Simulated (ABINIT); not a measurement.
## MoS2: G0W0 calculation (part 1 of 4)

- system: MoS2 (P6₃/mmc, 6 atoms in the cell)
- method: Kohn-Sham DFT of a periodic cell, PBE, PseudoDojo NC SR PBE v0.5 standard, G0W0, no spin polarisation (ABINIT 10.8.3)

The structure derives from an entry of the Crystallography Open Database.

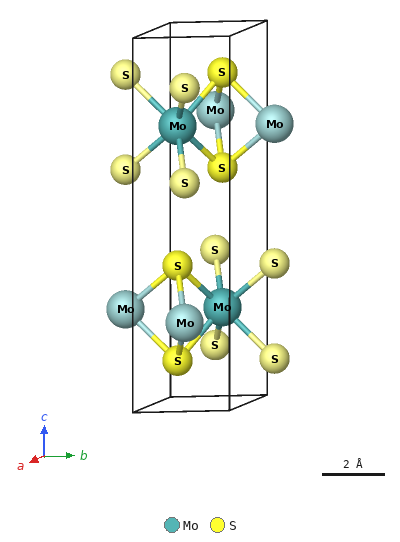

Fig. 1: The input geometry (ball-and-stick view of the cell of the calculation, seen slightly off an axis; neighbours outside the cell are drawn fainter). An atom can appear more than once, as a periodic image. Near neighbours in the periodic cell (some may lie outside the picture): Mo has 6 S at 2.41 Å; S has 3 Mo at 2.41 Å.

## The input
```
# Datasets
ndtset 4

# Pseudopotentials
pp_dirpath "./"
pseudos "Mo.upf, S.upf"

# Structure
acell 3*1.0 Angstrom
rprim
     3.1690000000     0.0000000000     0.0000000000
    -1.5845000000     2.7444345046     0.0000000000
     0.0000000000     0.0000000000    12.3240000000
ntypat 2
znucl 42 16
natom 6
typat 1 1 2 2 2 2
xred
            2/3            1/3            3/4
            1/3            2/3            1/4
            2/3            1/3   0.3770000000
            1/3            2/3   0.8770000000
            2/3            1/3   0.1230000000
            1/3            2/3   0.6230000000

# Plane-wave basis
ecut 979.609905 eV

# k points
kptopt 1
ngkpt 4 4 1
nshiftk 1
shiftk 0.0 0.0 0.0
istwfk *1

# Exchange and correlation
ixc 11

# Bands and occupations
occopt 1

# SCF cycle
nstep 80
diemac 6.0

# Output
iomode 3
prteig 0
prtebands 0

# Dataset 1: ground state
nband1 26
tolvrs1 1.0e-12
prtden1 1
prtwf1 0

# Dataset 2: empty bands at fixed density
iscf2 -2
getden2 1
nband2 308
nbdbuf2 28
tolwfr2 1.0e-12
nstep2 120
prtden2 0

# Dataset 3: screening
optdriver3 3
getwfk3 2
nband3 280
ecuteps3 5.0
ecutwfn3 22.0
inclvkb3 2
ppmodel3 4
nfreqim3 0

# Dataset 4: self-energy
optdriver4 4
getwfk4 2
nband4 280
ecuteps4 5.0
ecutsigx4 36.0
ecutwfn4 36.0
symsigma4 1
getscr4 3
getden4 1
ppmodel4 4
gw_qprange4 0
```

Run as:
```bash
mpirun --bind-to none -np 4 abinit run.abi > log 2>&1
```

## What the program printed
```
.Version 10.8.3 of ABINIT
 DATASET    1 : space group P6_3/m m c (#194); Bravais hP (primitive hexag.)
================================================================================
 Values of the parameters that define the memory need for DATASET  1.
     intxc =       0    ionmov =       0      iscf =       7    lmnmax =       6
     lnmax =       6     mgfft =     128  mpssoang =       3    mqgrid =    6291
     natom =       6  nloc_mem =       1    nspden =       1   nspinor =       1
    nsppol =       1      nsym =      24    n1xccc =    2501    ntypat =       2
    occopt =       1   xclevel =       2
       mpw =        7470          nfft =      165888          nkpt =           4
================================================================================
================================================================================

 DATASET    2 : space group P6_3/m m c (#194); Bravais hP (primitive hexag.)
================================================================================
 Values of the parameters that define the memory need for DATASET  2.
     intxc =       0    ionmov =       0      iscf =      -2    lmnmax =       6
     lnmax =       6     mgfft =     128  mpssoang =       3    mqgrid =    6291
     natom =       6  nloc_mem =       1    nspden =       1   nspinor =       1
    nsppol =       1      nsym =      24    n1xccc =    2501    ntypat =       2
    occopt =       1   xclevel =       2
       mpw =        7470          nfft =      165888          nkpt =           4
================================================================================
================================================================================

 DATASET    3 : space group P6_3/m m c (#194); Bravais hP (primitive hexag.)
================================================================================
 Values of the parameters that define the memory need for DATASET  3.
     intxc =       0    ionmov =       0      iscf =       7    lmnmax =       6
     lnmax =       6     mgfft =     100  mpssoang =       3    mqgrid =    4918
     natom =       6  nloc_mem =       1    nspden =       1   nspinor =       1
    nsppol =       1      nsym =      24    n1xccc =    2501    ntypat =       2
    occopt =       1   xclevel =       2
       mpw =        3577          nfft =       72900          nkpt =           4
================================================================================
================================================================================

 DATASET    4 : space group P6_3/m m c (#194); Bravais hP (primitive hexag.)
================================================================================
 Values of the parameters that define the memory need for DATASET  4.
     intxc =       0    ionmov =       0      iscf =       7    lmnmax =       6
     lnmax =       6     mgfft =     128  mpssoang =       3    mqgrid =    6291
     natom =       6  nloc_mem =       1    nspden =       1   nspinor =       1
    nsppol =       1      nsym =      24    n1xccc =    2501    ntypat =       2
    occopt =       1   xclevel =       2
       mpw =        7470          nfft =      165888          nkpt =           4
================================================================================
================================================================================

--------------------------------------------------------------------------------
------------- Echo of variables that govern the present computation ------------
--------------------------------------------------------------------------------
 -outvars: echo values of preprocessed input variables --------
            acell      1.8897261259E+00  1.8897261259E+00  1.8897261259E+00 Bohr
              amu      9.59400000E+01  3.20660000E+01
           diemac      6.00000000E+00
             ecut1     3.60000000E+01 Hartree
             ecut2     3.60000000E+01 Hartree
             ecut3     2.20000000E+01 Hartree
             ecut4     3.60000000E+01 Hartree
          ecuteps1     0.00000000E+00 Hartree
          ecuteps2     0.00000000E+00 Hartree
          ecuteps3     5.00000000E+00 Hartree
          ecuteps4     5.00000000E+00 Hartree
         ecutsigx1     0.00000000E+00 Hartree
         ecutsigx2     0.00000000E+00 Hartree
         ecutsigx3     0.00000000E+00 Hartree
         ecutsigx4     3.60000000E+01 Hartree
          ecutwfn1     0.00000000E+00 Hartree
          ecutwfn2     0.00000000E+00 Hartree
          ecutwfn3     2.20000000E+01 Hartree
          ecutwfn4     3.60000000E+01 Hartree
           getden1          0
           getden2          1
           getden3          0
           getden4          1
           getscr1          0
           getscr2          0
           getscr3          0
           getscr4          3
           getwfk1          0
           getwfk2          0
           getwfk3          2
           getwfk4          2
             iscf1          7
             iscf2         -2
             iscf3          7
             iscf4          7
              ixc          11
           jdtset        1    2    3    4
         kptrlatt        4    0    0      0    4    0      0    0    1
          kptrlen      2.32889848E+01
            natom           6
            nband1         26
            nband2        308
            nband3        280
            nband4        280
           nbdbuf1          0
           nbdbuf2         28
           nbdbuf3          0
           nbdbuf4          0
           ndtset           4
          nfreqim1         -1
          nfreqim2         -1
          nfreqim3          0
          nfreqim4         -1
            ngfft1         36      36     128
            ngfft2         36      36     128
            ngfft3         27      27     100
            ngfft4         36      36     128
             nkpt           4
           npweps1          0
           npweps2          0
           npweps3        341
           npweps4        341
          npwsigx1          0
          npwsigx2          0
          npwsigx3          0
          npwsigx4       7437
            nstep1         80
            nstep2        120
            nstep3         80
            nstep4         80
             nsym          24
           ntypat           2
        optdriver1          0
        optdriver2          0
        optdriver3          3
        optdriver4          4
          ppmodel1          1
          ppmodel2          1
          ppmodel3          4
          ppmodel4          4
           prtden1          1
           prtden2          0
           prtden3          1
           prtden4          1
        prtebands           0
           prteig           0
            prtwf1          0
            prtwf2          1
            prtwf3          1
            prtwf4          1
            rprim      3.1690000000E+00  0.0000000000E+00  0.0000000000E+00
                      -1.5845000000E+00  2.7444345046E+00  0.0000000000E+00
                       0.0000000000E+00  0.0000000000E+00  1.2324000000E+01
          spgroup         194
           tolvrs1     1.00000000E-12
           tolvrs2     0.00000000E+00
           tolvrs3     0.00000000E+00
           tolvrs4     0.00000000E+00
           tolwfr1     0.00000000E+00
           tolwfr2     1.00000000E-12
           tolwfr3     0.00000000E+00
           tolwfr4     0.00000000E+00
            typat      1  1  2  2  2  2
           xangst      1.5845000000E+00  9.1481150153E-01  9.2430000000E+00
                      -1.9471297867E-17  1.8296230031E+00  3.0810000000E+00
                       1.5845000000E+00  9.1481150153E-01  4.6461480000E+00
                      -1.9471297867E-17  1.8296230031E+00  1.0808148000E+01
                       1.5845000000E+00  9.1481150153E-01  1.5158520000E+00
                      -1.9471297867E-17  1.8296230031E+00  7.6778520000E+00
            xcart      2.9942710465E+00  1.7287431947E+00  1.7466738582E+01
                      -3.6795420285E-17  3.4574863895E+00  5.8222461939E+00
                       2.9942710465E+00  1.7287431947E+00  8.7799472604E+00
                      -3.6795420285E-17  3.4574863895E+00  2.0424439648E+01
                       2.9942710465E+00  1.7287431947E+00  2.8645451274E+00
                      -3.6795420285E-17  3.4574863895E+00  1.4509037515E+01
             xred      6.6666666667E-01  3.3333333333E-01  7.5000000000E-01
                       3.3333333333E-01  6.6666666667E-01  2.5000000000E-01
                       6.6666666667E-01  3.3333333333E-01  3.7700000000E-01
                       3.3333333333E-01  6.6666666667E-01  8.7700000000E-01
                       6.6666666667E-01  3.3333333333E-01  1.2300000000E-01
                       3.3333333333E-01  6.6666666667E-01  6.2300000000E-01
            znucl       42.00000   16.00000

================================================================================

 chkinp: Checking input parameters for consistency, jdtset=   1.

 chkinp: Checking input parameters for consistency, jdtset=   2.

 chkinp: Checking input parameters for consistency, jdtset=   3.

 chkinp: Checking input parameters for consistency, jdtset=   4.

================================================================================
== DATASET  1 ==================================================================

--- !DatasetInfo
iteration_state: {dtset: 1, }
dimensions: {natom: 6, nkpt: 4, mband: 26, nsppol: 1, nspinor: 1, nspden: 1, mpw: 7470, }
cutoff_energies: {ecut:  36.0, pawecutdg:  -1.0, }
electrons: {nelect:   5.20000000E+01, charge:   0.00000000E+00, occopt:   1.00000000E+00, tsmear:   1.00000000E-02, }
meta: {optdriver: 0, ionmov: 0, optcell: 0, iscf: 7, paral_kgb: 0, }
...

 Exchange-correlation functional for the present dataset will be:
  GGA: Perdew-Burke-Ernzerhof functional - ixc=11
  J.P.Perdew, K.Burke, M.Ernzerhof, PRL 77, 3865 (1996)

 Real(R)+Recip(G) space primitive vectors, cartesian coordinates (Bohr,Bohr^-1):
 R(1)=  5.9885421  0.0000000  0.0000000  G(1)=  0.1669856  0.0964092  0.0000000
 R(2)= -2.9942710  5.1862296  0.0000000  G(2)=  0.0000000  0.1928183  0.0000000
 R(3)=  0.0000000  0.0000000 23.2889848  G(3)=  0.0000000  0.0000000  0.0429388
 Unit cell volume ucvol=  7.2330822E+02 bohr^3
 Angles (23,13,12)=  9.00000000E+01  9.00000000E+01  1.20000000E+02 degrees

 getcut: wavevector=  0.0000  0.0000  0.0000  ngfft=  36  36 128
         ecut(hartree)=     36.000   => boxcut(ratio)=   2.03490

--- Pseudopotential description ------------------------------------------------
- pspini: atom type   1  psp file is ./Mo.upf
  42.00000  14.00000  171031                  znucl, zion, pspdat
12 -101130 2 -1 1640                          pspcod,pspxc,lmax,lloc,mmax
     nproj     2     2     2

- pspini: atom type   2  psp file is ./S.upf
  16.00000   6.00000  220131                  znucl, zion, pspdat
12 -101130 2 -1 1148                          pspcod,pspxc,lmax,lloc,mmax
     nproj     2     2     2

   3.54021401E+03                                ecore*ucvol(ha*bohr**3)
--------------------------------------------------------------------------------

================================================================================

--- !BeginCycle
iteration_state: {dtset: 1, }
solver: {iscf: 7, nstep: 80, nline: 4, wfoptalg: 0, }
tolerances: {tolvrs: 1.00E-12, }
...

     iter   Etot(hartree)      deltaE(h)  residm     vres2
 ETOT  1  -183.80970282286    -1.838E+02 8.601E-02 5.481E+03
 ETOT  2  -179.41736208327     4.392E+00 2.102E-02 6.359E+04
 ETOT  3  -184.70064487787    -5.283E+00 5.756E-02 5.040E+02
 ETOT  4  -184.76182780404    -6.118E-02 2.111E-03 5.694E+01
 ETOT  5  -184.76563695007    -3.809E-03 2.006E-04 1.689E+01
 ETOT  6  -184.76664301305    -1.006E-03 4.988E-05 2.408E-01
 ETOT  7  -184.76672361012    -8.060E-05 4.558E-06 3.955E-02
 ETOT  8  -184.76673207147    -8.461E-06 1.364E-06 2.866E-02
 ETOT  9  -184.76673479437    -2.723E-06 1.918E-07 4.408E-04
 ETOT 10  -184.76673506776    -2.734E-07 6.868E-08 1.123E-04
 ETOT 11  -184.76673512691    -5.915E-08 9.769E-09 5.616E-05
 ETOT 12  -184.76673514196    -1.504E-08 3.583E-09 2.595E-06
 ETOT 13  -184.76673514414    -2.187E-09 4.856E-10 9.126E-06
 ETOT 14  -184.76673514519    -1.043E-09 1.977E-10 1.410E-06
 ETOT 15  -184.76673514536    -1.714E-10 2.623E-11 5.065E-07
 ETOT 16  -184.76673514542    -5.954E-11 1.007E-11 7.009E-09
 ETOT 17  -184.76673514542    -4.519E-12 1.572E-12 5.053E-09
 ETOT 18  -184.76673514543    -1.231E-11 5.219E-13 3.620E-09
 ETOT 19  -184.76673514543     5.116E-13 8.947E-14 1.470E-09
 ETOT 20  -184.76673514543     3.240E-12 3.178E-14 7.270E-11
 ETOT 21  -184.76673514543    -1.677E-12 4.471E-15 3.556E-12
 ETOT 22  -184.76673514542     9.095E-12 1.822E-15 2.673E-13

 At SCF step   22       vres2   =  2.67E-13 < tolvrs=  1.00E-12 =>converged.

 Cartesian components of stress tensor (hartree/bohr^3)
  sigma(1 1)= -4.43037645E-05  sigma(3 2)=  0.00000000E+00
  sigma(2 2)= -4.43037645E-05  sigma(3 1)=  0.00000000E+00
  sigma(3 3)= -7.94292862E-05  sigma(2 1)=  0.00000000E+00
```
